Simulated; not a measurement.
# Ge₄H₈ClF: geometry relaxation (part 1 of 2)

The run: geometry relaxation of Ge₄H₈ClF. Method and program: RKS PBE0-D4/def2-TZVP.

Figures and captions count atoms from 1; the log counts them from 0 in places.

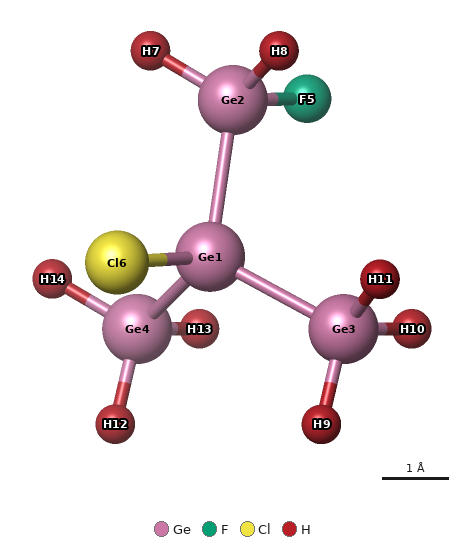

The structure as given in the input (ball-and-stick view, seen at a tilt; atoms are numbered from 1 in the order of the input). Sticks mark near contacts. Bond lengths as drawn: Cl–Ge 2.19 Å, F–Ge 1.75 Å, Ge–Ge 2.43 to 2.44 Å and Ge–H 1.53 to 1.54 Å.

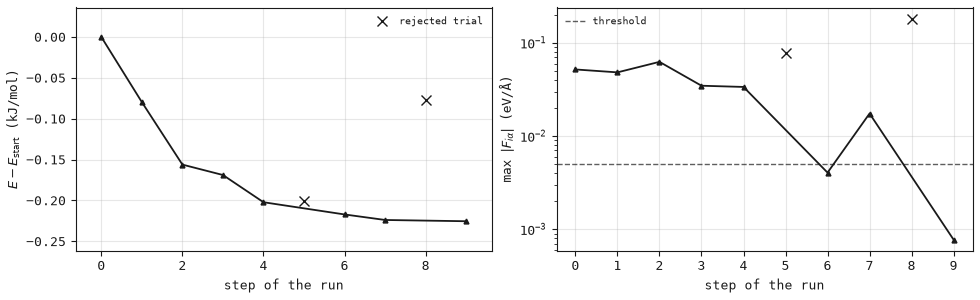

Progress of the relaxation, step by step (the first geometry is step 0 here and step 1 in the log).

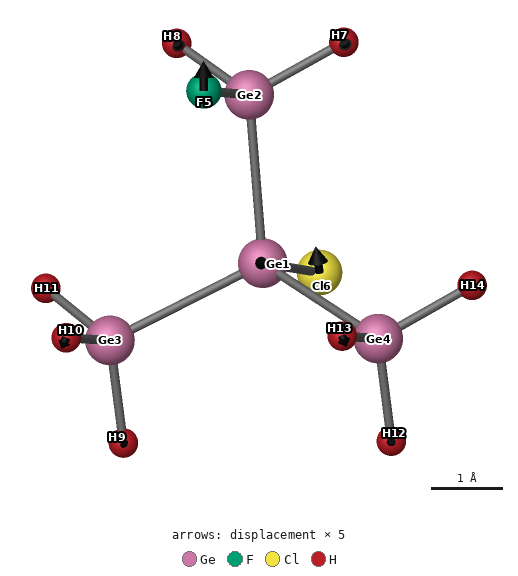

The starting structure with the displacements as black arrows, magnified 5 times (ball-and-stick view, seen at an oblique angle). The two geometries are laid on each other by the best rigid fit. The largest move after the best rigid fit is that of F5, 0.086 Å. Largest moves by element: F 0.086 Å, Cl 0.080 Å, H 0.036 Å, Ge 0.032 Å. Among the angles that change: Ge2–Ge1–Cl6 105.0° → 102.5°, Ge1–Ge2–F5 103.3° → 105.4°. The energy falls by 0.23 kJ/mol in 9 geometry steps. The largest force component goes from 0.052 to 0.00077 eV/Å. The line search rejected the trial steps at points 5, 8 (counted from 0) and went back. (Atoms are counted from 1 in the order of the input.)

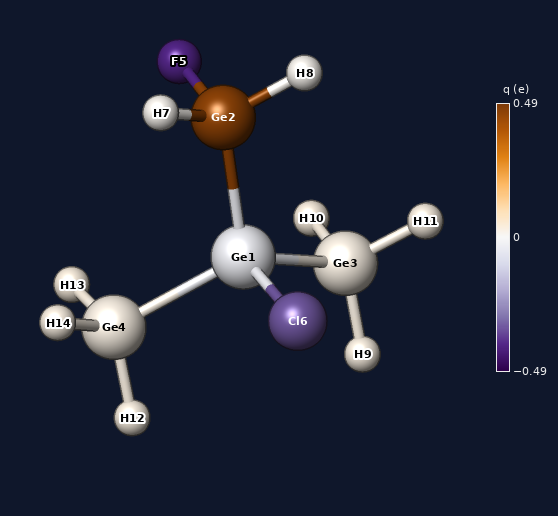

Mulliken charges, as the colour of each atom (ball-and-stick view, seen at a tilt; atoms are numbered from 1 in the order of the input; Mulliken charges depend strongly on the basis). By element: Ge −0.03 to +0.47, F −0.39, Cl −0.33 and H +0.02 to +0.03 e.

These pictures come from the run below.

**The input**
```yaml
crystal:
  periodic: [false, false, false]
  atoms:
    - {symbol: Ge, position_ang: [0.257109, -0.395678, -0.003095]}
    - {symbol: Ge, position_ang: [-0.983869, 1.701593, 0.033711]}
    - {symbol: Ge, position_ang: [0.210850, -1.446609, -2.193454]}
    - {symbol: Ge, position_ang: [-0.361474, -1.855028, 1.838648]}
    - {symbol: F, position_ang: [-2.638980, 1.197501, -0.249167]}
    - {symbol: Cl, position_ang: [2.342024, 0.173971, 0.350518]}
    - {symbol: H, position_ang: [-0.989724, 2.411772, 1.396881]}
    - {symbol: H, position_ang: [-0.637732, 2.664490, -1.113301]}
    - {symbol: H, position_ang: [1.144374, -2.664998, -2.181343]}
    - {symbol: H, position_ang: [-1.225677, -1.892862, -2.503051]}
    - {symbol: H, position_ang: [0.682458, -0.436087, -3.248080]}
    - {symbol: H, position_ang: [0.574457, -3.071602, 1.846327]}
    - {symbol: H, position_ang: [-1.813891, -2.315127, 1.645309]}
    - {symbol: H, position_ang: [-0.229287, -1.084388, 3.159424]}
basis:
  gaussian: {orbitals: def2-TZVP}
hamiltonian: {xc: pbe0, dispersion: d4}
relax: {f_tol: 0.005, max_steps: 200}
```

Launch command:
```bash
dft run in.yaml --threads 4 --pin off --events-out ev --progress --plain --max-ram 41984MiB --backend cuda --devices 0, --max-vram 37GiB
```

**The program's output**
```
Functional definition: PBE0
  name "PBE0"
  cite "Adamo & Barone, J. Chem. Phys. 110, 6158 (1999) doi:10.1063/1.478522"
  cite "Perdew, Burke & Ernzerhof, Phys. Rev. Lett. 77, 3865 (1996) doi:10.1103/PhysRevLett.77.3865"
  parent pbe
  parameter a = 0.25
  parameter kappa = 0.804
  parameter beta = 0.06672455060314922
  exchange = (1 - a)*pbe_x(kappa = kappa, mu = beta*pi^2/3) + a*exact_x
  correlation = pbe_c(beta = beta)
2380 factors; their error is unknown
mean field evaluation 1: about -241408.4471 eV, gradient 4.6e1 eV
mean field evaluation 2: about -241403.7394 eV, gradient 7.5e1 eV
mean field evaluation 4: about -241411.0489 eV, gradient 2.6e0 eV
mean field evaluation 8: about -241411.0527 eV, gradient 5.2e-2 eV
mean field evaluation 16: about -241412.1742 eV, gradient 8.2e-5 eV
mean field -241412.17418021 eV, -8871.7337660740 hartree, gradient 1.9e-5 eV, S^2 0.000000; 0 other end points of the search recorded, 0 dependent functions left out
the calculation of the forces begins
reference -241412.17422347 eV, -8871.7337676638 hartree; 81, 81 occupied and 227, 227 virtual orbitals, 2380 factors
relax step   1: F+E_penalty+E_count = -241412.56561641 eV  Δ(F+E_penalty+E_count) = +0.000e0 eV  max|allowed force component| = 5.181e-2 eV/Å  Δτ_max = 0.0000 Å  (29 SCF iters, accepted)
these checks for a lower state are left out or cut short: starts, cluster_reference, orbital_swaps, neighbouring_geometries, increment
2380 factors; their error is unknown
mean field -241412.17527541 eV, -8871.7338063218 hartree, gradient 6.7e-6 eV, S^2 0.000000; 0 other end points of the search recorded, 0 dependent functions left out
the calculation of the forces begins
reference -241412.17531857 eV, -8871.7338079079 hartree; 81, 81 occupied and 227, 227 virtual orbitals, 2380 factors
relax step   2: F+E_penalty+E_count = -241412.56644196 eV  Δ(F+E_penalty+E_count) = -8.256e-4 eV  max|allowed force component| = 4.822e-2 eV/Å  Δτ_max = 0.0324 Å  (31 SCF iters, accepted)
these checks for a lower state are left out or cut short: starts, cluster_reference, orbital_swaps, neighbouring_geometries, increment
2380 factors; their error is unknown
mean field evaluation 32: about -241412.1760 eV, gradient 6.4e-6 eV
mean field -241412.17599736 eV, -8871.7338328529 hartree, gradient 6.4e-6 eV, S^2 0.000000; 0 other end points of the search recorded, 0 dependent functions left out
the calculation of the forces begins
reference -241412.17604052 eV, -8871.7338344389 hartree; 81, 81 occupied and 227, 227 virtual orbitals, 2380 factors
relax step   3: F+E_penalty+E_count = -241412.56723354 eV  Δ(F+E_penalty+E_count) = -7.916e-4 eV  max|allowed force component| = 6.253e-2 eV/Å  Δτ_max = 0.0430 Å  (31 SCF iters, accepted)
these checks for a lower state are left out or cut short: starts, cluster_reference, orbital_swaps, neighbouring_geometries, increment
2380 factors; their error is unknown
mean field -241412.17576651 eV, -8871.7338243694 hartree, gradient 6.2e-6 eV, S^2 0.000000; 0 other end points of the search recorded, 0 dependent functions left out
the calculation of the forces begins
reference -241412.17580961 eV, -8871.7338259532 hartree; 81, 81 occupied and 227, 227 virtual orbitals, 2380 factors
relax step   4: F+E_penalty+E_count = -241412.56736621 eV  Δ(F+E_penalty+E_count) = -1.327e-4 eV  max|allowed force component| = 3.466e-2 eV/Å  Δτ_max = 0.0083 Å  (32 SCF iters, accepted)
these checks for a lower state are left out or cut short: starts, cluster_reference, orbital_swaps, neighbouring_geometries, increment
2380 factors; their error is unknown
mean field -241412.17646462 eV, -8871.7338500243 hartree, gradient 6.3e-6 eV, S^2 0.000000; 0 other end points of the search recorded, 0 dependent functions left out
the calculation of the forces begins
reference -241412.17650773 eV, -8871.7338516087 hartree; 81, 81 occupied and 227, 227 virtual orbitals, 2380 factors
relax step   5: F+E_penalty+E_count = -241412.56771100 eV  Δ(F+E_penalty+E_count) = -3.448e-4 eV  max|allowed force component| = 3.364e-2 eV/Å  Δτ_max = 0.0135 Å  (32 SCF iters, accepted)
these checks for a lower state are left out or cut short: starts, cluster_reference, orbital_swaps, neighbouring_geometries, increment
2380 factors; their error is unknown
mean field -241412.17683350 eV, -8871.7338635805 hartree, gradient 6.4e-6 eV, S^2 0.000000; 0 other end points of the search recorded, 0 dependent functions left out
the calculation of the forces begins
reference -241412.17687660 eV, -8871.7338651643 hartree; 81, 81 occupied and 227, 227 virtual orbitals, 2380 factors
relax step   6: F+E_penalty+E_count = -241412.56770009 eV  Δ(F+E_penalty+E_count) = +1.091e-5 eV  max|allowed force component| = 7.741e-2 eV/Å  Δτ_max = 0.0233 Å  (32 SCF iters, rejected (line search))
these checks for a lower state are left out or cut short: starts, cluster_reference, orbital_swaps, neighbouring_geometries, increment
2380 factors; their error is unknown
mean field -241412.17685423 eV, -8871.7338643425 hartree, gradient 6.3e-6 eV, S^2 0.000000; 0 other end points of the search recorded, 0 dependent functions left out
the calculation of the forces begins
reference -241412.17689734 eV, -8871.7338659265 hartree; 81, 81 occupied and 227, 227 virtual orbitals, 2380 factors
relax step   7: F+E_penalty+E_count = -241412.56786601 eV  Δ(F+E_penalty+E_count) = -1.550e-4 eV  max|allowed force component| = 4.050e-3 eV/Å  Δτ_max = 0.0117 Å  (32 SCF iters, accepted)
these checks for a lower state are left out or cut short: starts, cluster_reference, orbital_swaps, neighbouring_geometries, increment
2380 factors; their error is unknown
mean field evaluation 64: about -241412.1772 eV, gradient 5.6e-5 eV
mean field -241412.17715431 eV, -8871.7338753699 hartree, gradient 6.4e-6 eV, S^2 0.000000; 0 other end points of the search recorded, 0 dependent functions left out
the calculation of the forces begins
reference -241412.17719741 eV, -8871.7338769538 hartree; 81, 81 occupied and 227, 227 virtual orbitals, 2380 factors
relax step   8: F+E_penalty+E_count = -241412.56793563 eV  Δ(F+E_penalty+E_count) = -6.961e-5 eV  max|allowed force component| = 1.744e-2 eV/Å  Δτ_max = 0.0165 Å  (32 SCF iters, accepted)
these checks for a lower state are left out or cut short: starts, cluster_reference, orbital_swaps, neighbouring_geometries, increment
2380 factors; their error is unknown
mean field -241412.17553213 eV, -8871.7338157560 hartree, gradient 6.4e-6 eV, S^2 0.000000; 0 other end points of the search recorded, 0 dependent functions left out
the calculation of the forces begins
reference -241412.17557522 eV, -8871.7338173395 hartree; 81, 81 occupied and 227, 227 virtual orbitals, 2380 factors
relax step   9: F+E_penalty+E_count = -241412.56641186 eV  Δ(F+E_penalty+E_count) = +1.524e-3 eV  max|allowed force component| = 1.822e-1 eV/Å  Δτ_max = 0.0089 Å  (32 SCF iters, rejected (line search))
these checks for a lower state are left out or cut short: starts, cluster_reference, orbital_swaps, neighbouring_geometries, increment
2380 factors; their error is unknown
mean field -241412.17715862 eV, -8871.7338755286 hartree, gradient 8.6e-6 eV, S^2 0.000000; 0 other end points of the search recorded, 0 dependent functions left out
the calculation of the forces begins
reference -241412.17720172 eV, -8871.7338771122 hartree; 81, 81 occupied and 227, 227 virtual orbitals, 2380 factors
relax step  10: F+E_penalty+E_count = -241412.56795232 eV  Δ(F+E_penalty+E_count) = -1.669e-5 eV  max|allowed force component| = 7.733e-4 eV/Å  Δτ_max = 0.0038 Å  (25 SCF iters, accepted)
2380 factors; their error is unknown
mean field evaluation 96: about -241412.1772 eV, gradient 9.6e-4 eV
mean field -241412.17715862 eV, -8871.7338755286 hartree, gradient 8.7e-6 eV, S^2 0.000000; 1 other end points of the search recorded, 0 dependent functions left out
the calculation of the forces begins
reference -241412.17720172 eV, -8871.7338771122 hartree; 81, 81 occupied and 227, 227 virtual orbitals, 2380 factors
Total energy: -241412.56799541 eV, -8871.7482385156 hartree
Atom 0 at     0.226596    -0.405172    -0.008261 Å, force     0.000044     0.000357     0.000177 eV/Å
Atom 1 at    -0.991148     1.702882     0.032730 Å, force    -0.000773    -0.000442    -0.000182 eV/Å
Atom 2 at     0.212490    -1.460670    -2.196451 Å, force     0.000002    -0.000347    -0.000200 eV/Å
Atom 3 at    -0.360244    -1.869574     1.839336 Å, force    -0.000111    -0.000418     0.000060 eV/Å
Atom 4 at    -2.667484     1.278205    -0.245531 Å, force     0.000548     0.000510     0.000117 eV/Å
Atom 5 at     2.290080     0.234459     0.349351 Å, force     0.000560     0.000595     0.000085 eV/Å
Atom 6 at    -0.954649     2.406181     1.399805 Å, force     0.000298     0.000142    -0.000189 eV/Å
Atom 7 at    -0.602466     2.658670    -1.107563 Å, force     0.000239     0.000121     0.000295 eV/Å
Atom 8 at     1.157309    -2.670130    -2.173234 Å, force    -0.000042     0.000151    -0.000011 eV/Å
Atom 9 at    -1.216613    -1.922122    -2.518842 Å, force    -0.000118    -0.000509    -0.000342 eV/Å
Atom 10 at     0.683733    -0.447270    -3.248222 Å, force    -0.000214     0.000119     0.000091 eV/Å
Atom 11 at     0.588964    -3.075814     1.840826 Å, force    -0.000053     0.000134     0.000013 eV/Å
Atom 12 at    -1.808814    -2.346760     1.657325 Å, force    -0.000228    -0.000581     0.000244 eV/Å
Atom 13 at    -0.227116    -1.095936     3.158058 Å, force    -0.000151     0.000167    -0.000157 eV/Å
Dipole moment:     0.024847    -0.164542    -0.013724 e Å
```

Cost: the PBE0-D4/def2-TZVP relaxation behind this (14 atoms in its input) took 22 s (wall time) on one NVIDIA H100 GPU, with 4 threads of AMD EPYC 7R13. The host and GPU were shared, and the program was a development build.
